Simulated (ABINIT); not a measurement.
Two runs on BaH2 (P6_3/mmc).

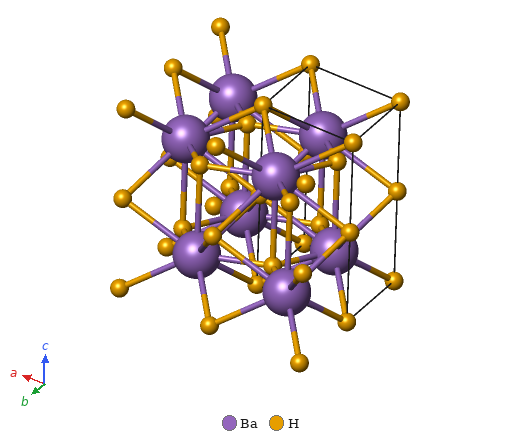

The structure (barium purple, hydrogen orange). Bonds to atoms that aren't drawn are left out. 2×2×1 cells are drawn. Some periodic images of atoms are drawn too.

The structure is hexagonal, space group P6_3/mmc (No. 194). The conventional cell has a = 4.462 Å, b = 4.462 Å, c = 6.055 Å, α = 90.00°, β = 90.00°, γ = 120.00°. Ba has 11 H at 2.58 to 3.03 Å nearest. Nearest to H lie 5 Ba at 2.58 to 3.03 Å and 6 H at 2.99 Å. H has 6 Ba at 2.99 Å and 8 H at 2.99 to 3.03 Å nearest. Farther neighbours are not listed.

```cif
data_structure
_symmetry_space_group_name_H-M 'P 1'
_symmetry_Int_Tables_number 1
_cell_length_a 4.4620
_cell_length_b 4.4620
_cell_length_c 6.0553
_cell_angle_alpha 90.000
_cell_angle_beta 90.000
_cell_angle_gamma 120.000
_cell_volume 104.41
loop_
_atom_site_label
_atom_site_type_symbol
_atom_site_fract_x
_atom_site_fract_y
_atom_site_fract_z
_atom_site_occupancy
Ba1 Ba 0.66667 0.33333 0.75000 1
Ba2 Ba 0.33333 0.66667 0.25000 1
H3 H 0.33333 0.66667 0.75000 1
H4 H 0.66667 0.33333 0.25000 1
H5 H 0.00000 0.00000 0.50000 1
H6 H 0.00000 0.00000 0.00000 1
```

The cell and positions are those that the Materials Project relaxed with its own functionals (PBE, PBE+U or r2SCAN), kept fixed. Spin-orbit coupling is left out unless a run names it.

The first (ABINIT, G0W0 on PBEsol, norm-conserving files, 3×3×2 mesh, 133 bands, screening to 108.8 eV, Godby-Needs plasmon pole) moved the gap on the mesh from 1.47 eV to 2.99 eV.

Q: What gap does the second give (ABINIT, self-consistent COHSEX on PBEsol, norm-conserving files, 3×3×2 mesh, 133 bands, screening to 108.8 eV, static, carried to self-consistency)?

4.12 eV, that is +1.13 eV from the first. The static self-energy lacks the factor Z, and iterating it weakens the screening, so it overshoots.

The 3×3×2 mesh is coarse for this cell, which bears on the long-range parts of exchange and screening.

In the updated screening the q = 0 part is built from Kohn-Sham bands under a rigid shift, the other q from the quasiparticle levels.

Wall times in the study that this comes from, which may hold more runs than are used here (ABINIT, PBEsol, BaH2, 6 atoms, cutoff 32 Ha), all on 4 MPI ranks of Arm Neoverse V2, shared host:

| run | k-mesh | bands | screening cutoff | frequencies | runs | wall time |
| --- | --- | --- | --- | --- | --- | --- |
| SCF | 6×6×4 | – | – | – | 1 | 20 s |
| states at fixed density | 3×3×2 | 145 | – | – | 1 | 41 s |
| screening | 3×3×2 | 133 | 4 Ha | plasmon pole | 1 | 15 s |
| G0W0 self-energy | 3×3×2 | 133 | 4 Ha | plasmon pole | 1 | 8.3 s |
| self-consistent COHSEX self-energy, one cycle | 3×3×2 | 133 | 4 Ha | – | 4 | 8.4 to 8.7 s each |
| screening, one cycle | 3×3×2 | 133 | 4 Ha | – | 6 | 7.7 to 8 s each |

Each time is that of one step. Some steps read the files of earlier runs, which need not all be listed here.

[Paths, hosts, dates, memory and timing lines, banners, echoed tables and standing remarks are left out of the program output.]

[Logs are printed without paths, hosts, clocks, repeated set-up lines and the standing remarks that a program may print on its own settings, such as how far it seeks lower states.]

[Runs of the session that timed out or met a known fault of the program may be left out.]

[Hosts, paths, dates, database ids (printed as entryN), source tags and the programs' standing remarks are cut or masked in the printed files.]

[G0W0 gaps are taken among the corrected bands and points alone; a level outside them can change the order at an edge.]

[Where the unnamed code stands beside ABINIT at settings called matched, ABINIT's density can come from a denser mesh and the files from another edition; pairs whose starting gaps differed by over 0.03 eV were left out, so agreement reads better than it is.]
